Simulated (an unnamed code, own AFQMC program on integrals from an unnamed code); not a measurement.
# AlSiH (singlet): AFQMC on the coupled-cluster ladder at distance Si1–Al2 = 2.831 Å, 6-31G, part 2 of 3

unnamed code, Gaussian basis, and an in-house AFQMC program on its integrals; all values are calculated; 6-31G, frozen cores. Earlier steps stand in the parts before.

## Step 12: B2PLYP (unrestricted)

Input file in.yaml:

```yaml
crystal:
  periodic: [false, false, false]
  atoms:
    - {symbol: Si, position_ang: [0.000000, 0.000000, 2.418935]}
    - {symbol: Al, position_ang: [0.000000, 0.000000, -0.412065]}
    - {symbol: H, position_ang: [0.000000, 0.000000, -2.006871]}
basis:
  gaussian: {orbitals: 6-31G}
magnetization: {spin_polarized: true, initial_magnetization: 0}
hamiltonian: {xc: {name: B2PLYP}}
correlation: {electrons: outside_noble_gas}
```

The run is started by

```
$ dft run in.yaml --threads 1 --pin off --events-out ev --progress --plain --max-ram 5632MiB --backend cpu
```

Standard output, cut to the lines that bear on the results:

```text
Functional definition: B2PLYP
  name "B2PLYP"
  cite "Grimme, J. Chem. Phys. 124, 034108 (2006) doi:10.1063/1.2148954"
  cite "Becke, Phys. Rev. A 38, 3098 (1988) doi:10.1103/PhysRevA.38.3098"
  cite "Lee, Yang & Parr, Phys. Rev. B 37, 785 (1988) doi:10.1103/PhysRevB.37.785"
[...]
310 factors; integrals over basis functions are off by at most 1.4e-4 eV
[...]
mean field -14477.82226553 eV, -532.0501548380 hartree, gradient 5.9e-7 eV, S^2 1.000001; 10 other end points of the search recorded, 0 dependent functions left out
10 core orbitals not correlated: weight in the atoms' cores, before any rotation towards them, 1.000 or more for the frozen orbitals, at most 0.000 for the correlated occupied ones
reference -14477.82239881 eV, -532.0501597359 hartree; 4, 4 occupied and 14, 14 virtual orbitals, 310 factors
second order -2.38197439 eV of doubles, -0.00000000 eV of singles
Total energy: -14478.46553190 eV, -532.0737944409 hartree
```

It took 3.1 s on 1 thread of AMD EPYC 7R13 (Zen 3), shared host; peak memory 1.5 GiB.

From the report: ⟨S²⟩ of the determinant 1.000 (pure singlet: 0.00). The determinant is far from a pure spin state, so its energy mixes those of several spin states (harmless only where they are near-degenerate, as at dissociation).

## Step 13: Phaseless AFQMC, CISD trial on RHF

It reads the integrals that the CCSD(T) run on this determinant wrote.

The run is started by

```
$ afqmc ham --method phaseless --trial cisd --walkers 4000 --populations 20 --least-time 60 --time-step 0.005 --steps-per-block 50 --equilibration-blocks 28 --max-blocks 4000 --target-error 0.00017 --factor-cut 1e-05 --seed 2339 --release-times 0.24,0.51,0.99,1.62,2.4 --release-step 0.03 --release-every 3 --taylor-order 6
```

Standard output:

```text
orbitals 18  electrons 4 4  factors 101 of 310
reference energy -531.23184747 Eh
CCSD correlation -0.10200207 Eh in 17 cycles, weight of the determinant in the CISD state 0.7839
energy of the start -531.333846 Eh
 block  time / (1/Eh)  mean weight  energy / Eh
     1     0.250  1.0000  -531.332988
     2     0.500  0.9998  -531.332837
     3     0.750  1.0000  -531.333073
     4     1.000  1.0000  -531.333426
     5     1.250  1.0000  -531.333807
     6     1.500  1.0000  -531.334332
     7     1.750  1.0000  -531.334898
     8     2.000  0.9999  -531.335170
     9     2.250  1.0000  -531.335479
    10     2.500  1.0000  -531.335696
    11     2.750  0.9999  -531.335968
    12     3.000  0.9999  -531.336649
    13     3.250  0.9999  -531.336575
    14     3.500  1.0001  -531.336903
    15     3.750  1.0000  -531.337352
    16     4.000  1.0000  -531.337661
    17     4.250  1.0000  -531.337619
    18     4.500  0.9999  -531.337712
    19     4.750  1.0001  -531.337923
    20     5.000  1.0000  -531.337799
    21     5.250  1.0000  -531.338263
    22     5.500  1.0000  -531.338183
    23     5.750  1.0000  -531.338602
    24     6.000  1.0000  -531.338651
    25     6.250  0.9999  -531.338530
    26     6.500  0.9999  -531.338553
    27     6.750  1.0000  -531.338859
    28     7.000  1.0000  -531.339350
    29     7.250  1.0000  -531.339301
    30     7.500  1.0001  -531.339392
    31     7.750  0.9999  -531.339252
    32     8.000  0.9998  -531.339403
    33     8.250  1.0001  -531.339755
    34     8.500  1.0001  -531.338446
    35     8.750  1.0000  -531.338899
    36     9.000  1.0000  -531.338439
    37     9.250  1.0000  -531.338852
    38     9.500  0.9999  -531.339265
    39     9.750  0.9999  -531.338720
    40    10.000  1.0000  -531.339083
    41    10.250  1.0000  -531.338878
    42    10.500  1.0001  -531.338692
    43    10.750  1.0000  -531.338853
    44    11.000  0.9999  -531.338756
    45    11.250  0.9999  -531.338471
    46    11.500  0.9998  -531.338277
    47    11.750  1.0000  -531.338402
    48    12.000  1.0000  -531.338455
    49    12.250  1.0000  -531.338833
    50    12.500  1.0000  -531.338193
    51    12.750  1.0001  -531.337856
    52    13.000  1.0000  -531.337878
    53    13.250  1.0000  -531.337738
    54    13.500  1.0000  -531.337576
    55    13.750  0.9999  -531.337648
    56    14.000  0.9999  -531.338054
    57    14.250  1.0001  -531.338346
    58    14.500  0.9999  -531.338869
    59    14.750  1.0001  -531.338847
    60    15.000  1.0001  -531.338803
    61    15.250  0.9997  -531.338608
    62    15.500  1.0000  -531.338448
    63    15.750  1.0000  -531.338938
    64    16.000  1.0002  -531.338877
    65    16.250  0.9998  -531.339062
    66    16.500  0.9998  -531.338783
    67    16.750  1.0001  -531.338808
    68    17.000  1.0001  -531.339597
    69    17.250  1.0000  -531.338810
    70    17.500  1.0001  -531.339063
    71    17.750  1.0000  -531.339120
    72    18.000  1.0001  -531.339071
    73    18.250  0.9997  -531.338844
    74    18.500  0.9996  -531.339564
    75    18.750  1.0001  -531.339636
    76    19.000  1.0001  -531.339494
    77    19.250  1.0000  -531.339387
    78    19.500  1.0000  -531.339001
error from the spread of 20 populations
released: time / (1/Eh)  energy / Eh  error  mean overlap
  0.24  -531.339009  0.000122  0.9979
  0.51  -531.339245  0.000104  0.9969
  0.99  -531.339439  0.000100  0.9950
  1.62  -531.339546  0.000128  0.9981
  2.40  -531.339741  0.000099  0.9976
energy -531.338787 +/- 0.000132 Eh
```

Energy -14458.4650 ± 0.0036 eV. Caveats: constraint bias not in the error.

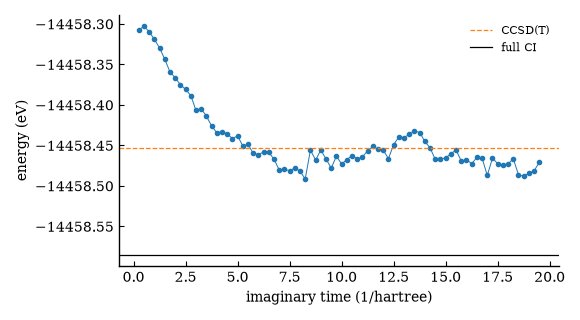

Block energies along the walk.

## Step 14: Phaseless AFQMC, single-determinant trial on RHF

It reads the integrals that the CCSD(T) run on this determinant wrote.

The run is started by

```
$ afqmc ham --method phaseless --trial hf --walkers 4000 --populations 20 --least-time 40 --time-step 0.005 --steps-per-block 20 --equilibration-blocks 112 --max-blocks 4000 --target-error 0.0008500000000000001 --factor-cut 1e-05 --seed 7519 --taylor-order 6
```

Standard output:

```text
orbitals 18  electrons 4 4  factors 101 of 310
reference energy -531.23184747 Eh
CCSD correlation -0.10200207 Eh in 17 cycles, weight of the determinant in the CISD state 0.7839
energy of the start -531.231848 Eh
 block  time / (1/Eh)  mean weight  energy / Eh
     1     0.100  1.0002  -531.240347
     2     0.200  1.0002  -531.247896
     3     0.300  1.0003  -531.254137
     4     0.400  1.0004  -531.260483
     5     0.500  1.0002  -531.265801
     6     0.600  1.0003  -531.271143
     7     0.700  1.0004  -531.275796
     8     0.800  1.0002  -531.280253
     9     0.900  1.0003  -531.283544
    10     1.000  1.0002  -531.286958
    13     1.300  1.0002  -531.294736
    19     1.900  1.0001  -531.306841
    25     2.500  0.9999  -531.311223
    31     3.100  1.0001  -531.317935
    37     3.700  1.0000  -531.323276
    43     4.300  1.0000  -531.329233
    49     4.900  1.0001  -531.329082
    55     5.500  1.0000  -531.328539
    61     6.100  1.0001  -531.328528
    67     6.700  1.0000  -531.329761
    73     7.300  1.0001  -531.331767
    79     7.900  0.9998  -531.334890
    85     8.500  0.9999  -531.335932
    91     9.100  1.0000  -531.335523
    97     9.700  1.0000  -531.336254
   103    10.300  1.0001  -531.336898
   109    10.900  0.9999  -531.337023
   115    11.500  1.0002  -531.338278
   121    12.100  0.9999  -531.333981
   127    12.700  1.0000  -531.336154
   133    13.300  1.0000  -531.336171
   139    13.900  1.0001  -531.336904
   145    14.500  1.0000  -531.331916
   151    15.100  1.0000  -531.335087
   157    15.700  0.9998  -531.339212
   163    16.300  1.0000  -531.342511
   169    16.900  0.9998  -531.340070
   175    17.500  1.0001  -531.340271
   181    18.100  1.0000  -531.341407
   187    18.700  1.0000  -531.338816
   193    19.300  0.9999  -531.337109
   199    19.900  1.0000  -531.334601
   205    20.500  1.0001  -531.339492
   211    21.100  1.0001  -531.344825
   217    21.700  1.0001  -531.337196
   223    22.300  0.9999  -531.338270
   229    22.900  1.0002  -531.337898
   235    23.500  1.0000  -531.334801
   241    24.100  1.0002  -531.336698
   247    24.700  1.0001  -531.338405
   253    25.300  1.0002  -531.340091
   259    25.900  0.9999  -531.341587
error from the spread of 20 populations
energy -531.338038 +/- 0.000826 Eh
```

Hardware: 1 × NVIDIA H100 80GB HBM3 with 2 threads of AMD EPYC 7R13 (Zen 3), shared host.

Energy -14458.4446 ± 0.0225 eV. Caveats: constraint bias not in the error.

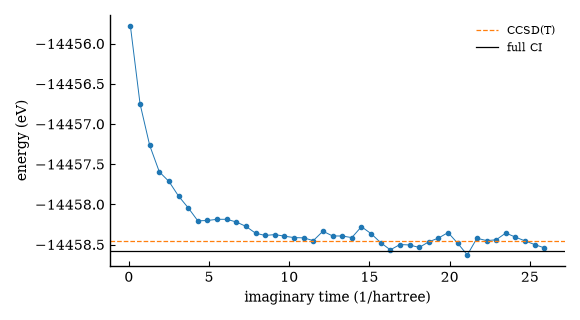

Block energies along the walk.

## Step 15: Free-projection AFQMC, CISD trial on RHF

It reads the integrals that the CCSD(T) run on this determinant wrote.

The run is started by

```
$ afqmc ham --method free --trial cisd --walkers 4000 --time-step 0.03 --max-blocks 4000 --target-error 0.00034 --factor-cut 1e-05 --seed 5248 --times 0,0.3,0.6,1.2,1.8,2.4,3.6,4.8,6 --taylor-order 8
```

Standard output:

```text
orbitals 18  electrons 4 4  factors 101 of 310
reference energy -531.23184747 Eh
CCSD correlation -0.10200207 Eh in 17 cycles, weight of the determinant in the CISD state 0.7839
repeat  energy at the last time / Eh  error
    10  -531.340117  0.000223
    20  -531.340207  0.000120
    30  -531.340263  0.000095
time / (1/Eh)  energy / Eh  error  mean overlap
  0.00  -531.333849  0.000055  1.2763
  0.30  -531.335273  0.000058  1.2765
  0.60  -531.336292  0.000051  1.2784
  1.20  -531.337618  0.000048  1.2793
  1.80  -531.338361  0.000048  1.2859
  2.40  -531.338896  0.000060  1.2885
  3.60  -531.339469  0.000055  1.2992
  4.80  -531.339900  0.000075  1.3070
  6.00  -531.340279  0.000093  1.3096
energy -531.340279 +/- 0.000093 Eh
```

Energy -14458.5056 ± 0.0025 eV. The run doesn't count as converged. Caveats: remainder of the start not in the error; start not forgotten.

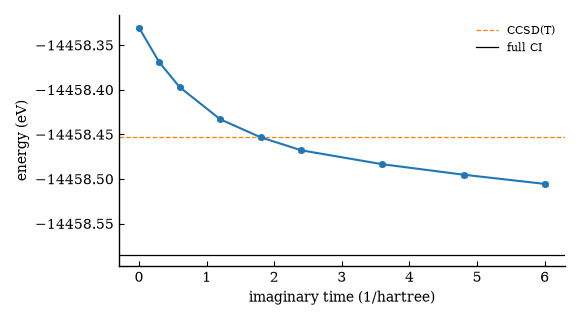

Energy against projection time, with error bars.

## Step 16: Phaseless AFQMC, single-determinant trial on RHF (settings varied)

It reads the integrals that the CCSD(T) run on this determinant wrote.

The run is started by

```
$ afqmc ham --method phaseless --trial hf --walkers 160 --populations 1 --least-time 40 --time-step 0.005 --steps-per-block 10 --equilibration-blocks 0 --max-blocks 30 --target-error 0.00068 --factor-cut 1e-05 --seed 6383 --taylor-order 4
```

Standard output:

```text
orbitals 18  electrons 4 4  factors 101 of 310
reference energy -531.23184747 Eh
CCSD correlation -0.10200207 Eh in 17 cycles, weight of the determinant in the CISD state 0.7839
energy of the start -531.231848 Eh
 block  time / (1/Eh)  mean weight  energy / Eh
     1     0.050  1.0001  -531.235991
     2     0.100  1.0003  -531.240211
     3     0.150  1.0002  -531.243338
     4     0.200  0.9998  -531.247246
     5     0.250  1.0001  -531.250088
     6     0.300  1.0007  -531.251789
     7     0.350  1.0012  -531.255698
     8     0.400  1.0004  -531.257730
     9     0.450  0.9997  -531.260648
    10     0.500  1.0000  -531.263643
    11     0.550  0.9998  -531.265371
    12     0.600  1.0006  -531.267101
    13     0.650  1.0000  -531.270223
    14     0.700  1.0000  -531.272231
    15     0.750  1.0004  -531.274676
    16     0.800  1.0000  -531.277921
    17     0.850  1.0004  -531.280306
    18     0.900  1.0001  -531.283132
    19     0.950  1.0004  -531.284972
    20     1.000  1.0002  -531.287056
    21     1.050  0.9999  -531.288240
    22     1.100  1.0003  -531.291792
    23     1.150  1.0007  -531.293606
    24     1.200  0.9999  -531.291372
    25     1.250  1.0002  -531.294940
    26     1.300  1.0003  -531.296851
    27     1.350  0.9997  -531.299067
    28     1.400  0.9998  -531.298838
    29     1.450  1.0002  -531.301898
    30     1.500  0.9997  -531.300856
blocks merged  error / Eh  count
     1  0.003663  30
     2  0.005260  15
energy -531.274226 +/- 0.003663 Eh
```

Energy -14456.7082 ± 0.0997 eV. The run doesn't count as converged. Caveats: constraint bias not in the error; error not settled; halves of the run differ; error above the target.

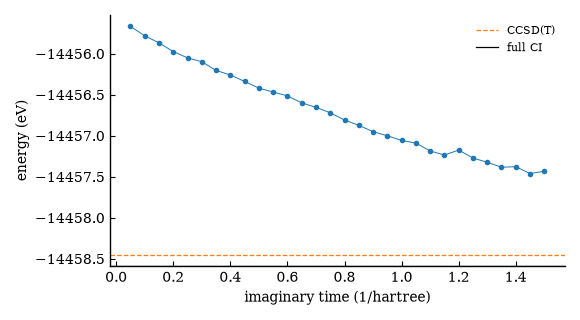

Block energies along the walk.

## Step 17: UHF

Edit in.yaml of step 12 so:

```diff
@@ -9,3 +9,3 @@
 magnetization: {spin_polarized: true, initial_magnetization: 0}
-hamiltonian: {xc: {name: B2PLYP}}
-correlation: {electrons: outside_noble_gas}
+hamiltonian: {xc: hf}
+output: {orbitals: {seedname: orbitals}}
```

The run is started by

```
$ dft run in.yaml --threads 1 --pin off --events-out ev --progress --plain --max-ram 16896MiB --backend cuda --devices 0, --max-vram 18GiB
```

Standard output, cut to the lines that bear on the results:

```text
Functional definition: HF
  name "HF"
  cite "Fock, Z. Phys. 61, 126 (1930) doi:10.1007/BF01340294"
  parent pbe
[...]
310 factors; integrals over basis functions are off by at most 1.4e-4 eV
[...]
mean field -14456.38068248 eV, -531.2621911945 hartree, gradient 1.9e-5 eV, S^2 1.000003; 10 other end points of the search recorded, 0 dependent functions left out
reference -14456.38068248 eV, -531.2621911945 hartree; 14, 14 occupied and 14, 14 virtual orbitals, 310 factors
Total energy: -14456.38068248 eV, -531.2621911945 hartree
```

It took 6 s on 1 × NVIDIA H100 80GB HBM3 with 1 thread of AMD EPYC 7R13 (Zen 3), shared host; peak host memory 1.5 GiB.

From the report: ⟨S²⟩ of the determinant 1.000 (pure singlet: 0.00). The determinant is far from a pure spin state, so its energy mixes those of several spin states (harmless only where they are near-degenerate, as at dissociation).

## Step 18: CCSD(T) on UHF

Edit in.yaml of step 17 so:

```diff
@@ -9,3 +9,2 @@
 magnetization: {spin_polarized: true, initial_magnetization: 0}
-hamiltonian: {xc: hf}
-output: {orbitals: {seedname: orbitals}}
+correlation: {method: ccsd_t, electrons: outside_noble_gas, hamiltonian_folder: ham}
```

Same command.

Standard output, cut to the lines that bear on the results:

```text
Functional definition: HF
  name "HF"
  cite "Fock, Z. Phys. 61, 126 (1930) doi:10.1007/BF01340294"
  parent pbe
[...]
310 factors; integrals over basis functions are off by at most 1.4e-4 eV
[...]
mean field -14456.38068248 eV, -531.2621911945 hartree, gradient 1.0e-6 eV, S^2 1.000003; 25 other end points of the search recorded, 0 dependent functions left out
determinant -14456.38068248 eV, -531.2621911945 hartree, with singles and doubles -14458.79790754 eV, -531.3510225770 hartree
[...]
second order -1.57077950 eV of doubles, -0.00000000 eV of singles
cycle   1  -2.46887420 eV  change    1.3e-6 eV  update   2.5e-6
cycle   2  -2.46887214 eV  change    2.1e-6 eV  update   1.8e-6
perturbative correction -0.14283660 eV, -0.0052491483 hartree
WARN: the results are in doubt because among natural orbitals full CI differs from the method by +0.491 eV
Total energy: -14458.99239122 eV, -531.3581697204 hartree
In doubt: among natural orbitals full CI differs from the method by +0.491 eV
```

Run time: 21 s. Hardware: 1 × NVIDIA H100 80GB HBM3 with 1 thread of AMD EPYC 7R13 (Zen 3), shared host; peak host memory 1.5 GiB.

From the report: ⟨S²⟩ of the determinant 1.000 (pure singlet: 0.00); correlation -2.6117 eV; T1 0.061; largest double amplitude 0.20. The determinant is far from a pure spin state, so its energy mixes those of several spin states (harmless only where they are near-degenerate, as at dissociation). The program marks this result as in doubt; its last lines say why.

This run also writes the integrals to the folder ham.

[end of part 2 of 3]
